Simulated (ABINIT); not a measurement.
## A GW chain in ABINIT: Mg2Si (Fm-3m)

Wanted: ground state, empty states, screening and self-energy for Mg2Si (Fm-3m).

Method: LDA and many-body steps on it, plane waves, in ABINIT 10.8.3.

## 1. The structure

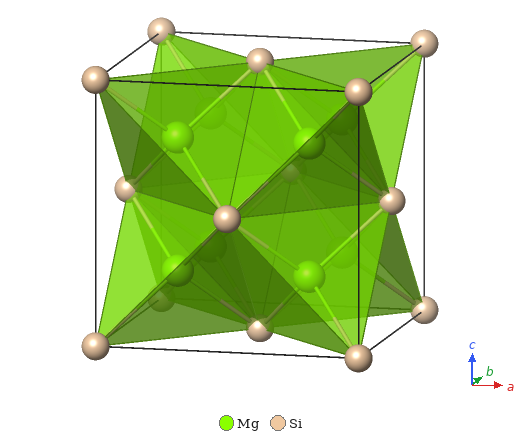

The starting structure, seen slightly off an axis (magnesium green, silicon light orange). This picture shows the conventional cell, with its axes. Some periodic images of atoms are drawn too.

The cell and positions come from the Crystallography Open Database and are kept as given unless a step says otherwise.

## 2. Ground state

This step: ABINIT 10.8.3; DFT, LDA, plane waves, norm-conserving pseudopotentials.

The ground-state density comes first.

run.abi reads:

```
acell 3*1.0 Angstrom
rprim 
  -0.000000000000 3.175000000000 3.175000000000
  3.175000000000 -0.000000000000 3.175000000000
  3.175000000000 3.175000000000 -0.000000000000
ntypat 2
znucl 12 14
natom 3
typat 1 1 2
xred 
  0.250000000000 0.250000000000 0.250000000000
  0.750000000000 0.750000000000 0.750000000000
  0.000000000000 0.000000000000 0.000000000000
pp_dirpath "pseudos"
pseudos "Mg.upf, Si.upf"
ecut 38
ngkpt 6 6 6
nshiftk 1
shiftk 0 0 0
kptopt 1
chksymbreak 0
nband 17
occopt 1
tolvrs 1e-10
nstep 60
prtwf 0
indata_prefix "in"
outdata_prefix "out"
tmpdata_prefix "tmp"
```

Launch:

```bash
$ OMP_NUM_THREADS=1 mpirun -n 4 abinit run.abi > log
```

Numbers of over 12 decimals in the logs are rounded to 6 here.

The log of the run:

```text
.Version 10.8.3 of ABINIT. v10.8.2 released Aug 2026.

 Symmetries : space group Fm -3 m (#225); Bravais cF (face-center cubic)
================================================================================
 Values of the parameters that define the memory need of the present run
     intxc =       0    ionmov =       0      iscf =       7    lmnmax =       6
     lnmax =       6     mgfft =      48  mpssoang =       3    mqgrid =    3001
     natom =       3  nloc_mem =       1    nspden =       1   nspinor =       1
    nsppol =       1      nsym =      48    n1xccc =    2501    ntypat =       2
    occopt =       1   xclevel =       1
-    mband =          17        mffmem =           1         mkmem =           4
       mpw =        4852          nfft =      110592          nkpt =          16
================================================================================
  Rough estimation (10% accuracy) of disk space for files :
================================================================================

--------------------------------------------------------------------------------
------------- Echo of variables that govern the present computation ------------
--------------------------------------------------------------------------------
 -outvars: echo values of preprocessed input variables --------
            acell      1.8897261259E+00  1.8897261259E+00  1.8897261259E+00 Bohr

      chksymbreak           0
             ecut      3.80000000E+01 Hartree
-          fftalg         312

              ixc       -1012
              kpt      0.00000000E+00  0.00000000E+00  0.00000000E+00
                       1.66666667E-01  0.00000000E+00  0.00000000E+00
                       3.33333333E-01  0.00000000E+00  0.00000000E+00
                       5.00000000E-01  0.00000000E+00  0.00000000E+00
                       1.66666667E-01  1.66666667E-01  0.00000000E+00
                       3.33333333E-01  1.66666667E-01  0.00000000E+00
                       5.00000000E-01  1.66666667E-01  0.00000000E+00
                      -3.33333333E-01  1.66666667E-01  0.00000000E+00
                      -1.66666667E-01  1.66666667E-01  0.00000000E+00
   [... 5 further rows ...]
                      -3.33333333E-01  3.33333333E-01  1.66666667E-01
                      -3.33333333E-01  5.00000000E-01  1.66666667E-01
         kptrlatt        6    0    0      0    6    0      0    0    6
          kptrlen      5.09106738E+01
P           mkmem           4
            natom           3
            nband          17
            ngfft          48      48      48
             nkpt          16
            nstep          60
             nsym          48
           ntypat           2
              occ      2.000000  2.000000  2.000000  2.000000  2.000000  2.000000
                       2.000000  2.000000  2.000000  2.000000  2.000000  2.000000
                       0.000000  0.000000  0.000000  0.000000  0.000000
            prtwf           0
            rprim     -0.0000000000E+00  3.1750000000E+00  3.1750000000E+00
[...]
spgroup         225

           tolvrs      1.00000000E-10

             xred      2.5000000000E-01  2.5000000000E-01  2.5000000000E-01
[...]
znucl       12.00000   14.00000

================================================================================

 chkinp: Checking input parameters for consistency.

================================================================================
== DATASET  1 ==================================================================
-   mpi_nproc: 4, omp_nthreads: 1 (-1 if OMP is not activated)

--- !DatasetInfo
iteration_state: {dtset: 1, }
dimensions: {natom: 3, nkpt: 16, mband: 17, nsppol: 1, nspinor: 1, nspden: 1, mpw: 4852, }
cutoff_energies: {ecut:  38.0, pawecutdg:  -1.0, }
electrons: {nelect:   2.40000000E+01, charge:   0.00000000E+00, occopt:   1.00000000E+00, tsmear:   1.00000000E-02, }

 Real(R)+Recip(G) space primitive vectors, cartesian coordinates (Bohr,Bohr^-1):
 R(1)=  0.0000000  5.9998804  5.9998804  G(1)= -0.0833350  0.0833350  0.0833350
 R(2)=  5.9998804  0.0000000  5.9998804  G(2)=  0.0833350 -0.0833350  0.0833350
 R(3)=  5.9998804  5.9998804  0.0000000  G(3)=  0.0833350  0.0833350 -0.0833350
 Unit cell volume ucvol=  4.3197418E+02 bohr^3
 Angles (23,13,12)=  6.00000000E+01  6.00000000E+01  6.00000000E+01 degrees

 getcut: wavevector=  0.0000  0.0000  0.0000  ngfft=  48  48  48
         ecut(hartree)=     38.000   => boxcut(ratio)=   2.03858

--- Pseudopotential description ------------------------------------------------
- Mg Generated using ONCVPSP code by D. R. Hamann
- 12.00000  10.00000  180309                  znucl, zion, pspdat
12 -1012 1 -1 1510                            pspcod,pspxc,lmax,lloc,mmax
     nproj     2     2     0
  pspatm : epsatm=    9.23542517
         --- l  ekb(1:nproj) -->
[...]
pspatm: atomic psp has been read  and splines computed

- Si Generated using ONCVPSP code by D. R. Hamann
- 14.00000   4.00000  180309                  znucl, zion, pspdat
12 -1012 2 -1 1510                            pspcod,pspxc,lmax,lloc,mmax
     nproj     2     2     2
  pspatm : epsatm=    6.67003958
         --- l  ekb(1:nproj) -->
[...]
pspatm: atomic psp has been read  and splines computed

   6.03381358E+02                                ecore*ucvol(ha*bohr**3)
--------------------------------------------------------------------------------

_setup2: Arith. and geom. avg. npw (full set) are    4834.755    4834.745

================================================================================

--- !BeginCycle
iteration_state: {dtset: 1, }
solver: {iscf: 7, nstep: 60, nline: 4, wfoptalg: 0, }
tolerances: {tolvrs: 1.00E-10, }

     iter   Etot(hartree)      deltaE(h)  residm     vres2
 ETOT  1  -122.74967293536    -1.227E+02 2.287E-01 2.368E+02
 ETOT  2  -122.83832511976    -8.865E-02 7.790E-03 2.607E+00
 ETOT  3  -122.83866906125    -3.439E-04 1.057E-03 7.985E-02
 ETOT  4  -122.83867795512    -8.894E-06 1.941E-04 1.214E-02
 ETOT  5  -122.83867930859    -1.353E-06 1.080E-04 8.765E-04
 ETOT  6  -122.83867938407    -7.548E-08 4.510E-05 1.527E-05
 ETOT  7  -122.83867938695    -2.882E-09 3.444E-05 2.852E-07
 ETOT  8  -122.83867938704    -8.606E-11 3.728E-05 1.236E-09
 ETOT  9  -122.83867938704    -7.532E-13 2.664E-05 1.435E-11

 At SCF step    9       vres2   =  1.44E-11 < tolvrs=  1.00E-10 =>converged.

 Cartesian components of stress tensor (hartree/bohr^3)
  sigma(1 1)=  9.82058093E-05  sigma(3 2)=  0.00000000E+00
  sigma(2 2)=  9.82058093E-05  sigma(3 1)=  0.00000000E+00
  sigma(3 3)=  9.82058093E-05  sigma(2 1)=  0.00000000E+00

--- !ResultsGS
iteration_state: {dtset: 1, }
comment   : Summary of ground state results
lattice_vectors:
- [ -0.0000000,   5.9998804,   5.9998804, ]
- [  5.9998804,  -0.0000000,   5.9998804, ]
- [  5.9998804,   5.9998804,  -0.0000000, ]
lattice_lengths: [   8.48511,    8.48511,    8.48511, ]
lattice_angles: [ 60.000,  60.000,  60.000, ] # degrees, (23, 13, 12)
lattice_volume:   4.3197418E+02
convergence: {deltae: -7.532E-13, res2:  1.435E-11, residm:  2.664E-05, diffor: null, }
etotal    :  -1.22838679E+02
entropy   :   0.00000000E+00
fermie    :   1.51242245E-01
cartesian_stress_tensor: # hartree/bohr^3
- [  9.82058093E-05,   0.00000000E+00,   0.00000000E+00, ]
- [  0.00000000E+00,   9.82058093E-05,   0.00000000E+00, ]
- [  0.00000000E+00,   0.00000000E+00,   9.82058093E-05, ]
pressure_GPa:  -2.8893E+00
xred      :
- [  2.5000E-01,   2.5000E-01,   2.5000E-01, Mg]
- [  7.5000E-01,   7.5000E-01,   7.5000E-01, Mg]
- [  0.0000E+00,   0.0000E+00,   0.0000E+00, Si]
cartesian_forces: # hartree/bohr
- [ -0.00000000E+00,  -0.00000000E+00,  -0.00000000E+00, ]
- [ -0.00000000E+00,  -0.00000000E+00,  -0.00000000E+00, ]
- [ -0.00000000E+00,  -0.00000000E+00,  -0.00000000E+00, ]
force_length_stats: {min:   0.00000000E+00, max:   0.00000000E+00, mean:   0.00000000E+00, }

 Integrated electronic density in atomic spheres:
 ------------------------------------------------
 Atom  Sphere_radius  Integrated_density
[...]
2        2.00000          8.30976711
    3        2.00000          1.75481209
================================================================================

 ----iterations are completed or convergence reached----

 Mean square residual over all n,k,spin=   13.321E-08; max=  26.641E-06
 reduced coordinates (array xred) for    3 atoms
       0.250000000000      0.250000000000      0.250000000000
       0.750000000000      0.750000000000      0.750000000000
       0.000000000000      0.000000000000      0.000000000000
 rms dE/dt=  0.0000E+00; max dE/dt=  0.0000E+00; dE/dt below (all hartree)
    1       0.000000000000      0.000000000000      0.000000000000
    2       0.000000000000      0.000000000000      0.000000000000
    3       0.000000000000      0.000000000000      0.000000000000

 cartesian coordinates (angstrom) at end:
    1      1.587500     1.587500     1.587500
    2      4.762500     4.762500     4.762500
    3      0.000000     0.000000     0.000000

 cartesian forces (hartree/bohr) at end:
    1     -0.000000    -0.000000    -0.000000
    2     -0.000000    -0.000000    -0.000000
    3     -0.000000    -0.000000    -0.000000
 frms,max,avg= 0.0000000E+00 0.0000000E+00   0.000E+00  0.000E+00  0.000E+00 h/b

 cartesian forces (eV/Angstrom) at end:
    1     -0.000000    -0.000000    -0.000000
    2     -0.000000    -0.000000    -0.000000
    3     -0.000000    -0.000000    -0.000000
 frms,max,avg= 0.0000000E+00 0.0000000E+00   0.000E+00  0.000E+00  0.000E+00 e/A
 length scales=  1.889726125908  1.889726125908  1.889726125908 bohr
              =  1.000000000000  1.000000000000  1.000000000000 angstroms
 prteigrs : about to open file out_EIG
 Fermi (or HOMO) energy (hartree) =   0.15124   Average Vxc (hartree)=  -0.33530
 Eigenvalues (hartree) for nkpt=  16  k points:
 kpt#   1, nband= 17, wtk=  0.00463, kpt=  0.0000  0.0000  0.0000 (reduced coord)
  -2.61725   -2.61713   -1.42045   -1.42045   -1.42045   -1.41991   -1.41991   -1.41991
  -0.18449    0.15124    0.15124    0.15124    0.21421    0.24327    0.24327    0.24327
   0.35997
 prteigrs : prtvol=0 or 1, do not print more k-points.

--- !EnergyTerms
iteration_state     : {dtset: 1, }
comment             : Components of total free energy in Hartree
kinetic             :  6.91342167961719E+01
hartree             :  4.60548493952143E+01
xc                  : -1.69258740825852E+01
Ewald energy        : -5.56922155105873E+01
psp_core            :  1.39679959885084E+00
local_psp           : -1.31123696833567E+02
non_local_psp       : -3.56827587505350E+01
total_energy        : -1.22838679387037E+02
total_energy_eV     : -3.34261075074689E+03
band_energy         : -2.73982894186019E+01

 Cartesian components of stress tensor (hartree/bohr^3)
  sigma(1 1)=  9.82058093E-05  sigma(3 2)=  0.00000000E+00
  sigma(2 2)=  9.82058093E-05  sigma(3 1)=  0.00000000E+00
  sigma(3 3)=  9.82058093E-05  sigma(2 1)=  0.00000000E+00

-Cartesian components of stress tensor (GPa)         [Pressure= -2.8893E+00 GPa]
- sigma(1 1)=  2.88931466E+00  sigma(3 2)=  0.00000000E+00
- sigma(2 2)=  2.88931466E+00  sigma(3 1)=  0.00000000E+00
- sigma(3 3)=  2.88931466E+00  sigma(2 1)=  0.00000000E+00

== END DATASET(S) ==============================================================
================================================================================

 -outvars: echo values of variables after computation  --------
           etotal     -1.2283867939E+02
            nband          17
             nkpt          16
          spgroup         225
 [... the other variables as echoed above ...]

 Calculation completed.
```

Run time: 9.1 s. Hardware: 4 MPI ranks of Arm Neoverse V2, shared host; peak memory 0.35 GiB.

This step gave:

| Property | Result |
| --- | --- |
| total energy | -3342.6108 eV |
| gap | 0.1581 eV |
| k of the valence top | 0, 0, 0 |
| k of the conduction bottom | 0.5, 0.5, 0 |
| least direct gap | 1.714 eV |
| pressure | -2.889 GPa |

The gap is indirect, with the least direct gap 1.56 eV higher.

The cutoff was set for levels, not for stress, so the pressure can be off by some GPa.

(Continued in part 2 of 3.)

[Paths, hosts, dates, memory and timing lines, banners, echoed tables and standing remarks are left out of the program output.]

[Logs are printed without paths, hosts, clocks, repeated set-up lines and the standing remarks that a program may print on its own settings, such as how far it seeks lower states.]

[Runs of the session that timed out or met a known fault of the program may be left out.]

[Hosts, paths, dates, database ids (printed as entryN), source tags and the programs' standing remarks are cut or masked in the printed files.]

[G0W0 gaps are taken among the corrected bands and points alone; a level outside them can change the order at an edge.]

[Where the unnamed code stands beside ABINIT at settings called matched, ABINIT's density can come from a denser mesh and the files from another edition; pairs whose starting gaps differed by over 0.03 eV were left out, so agreement reads better than it is.]
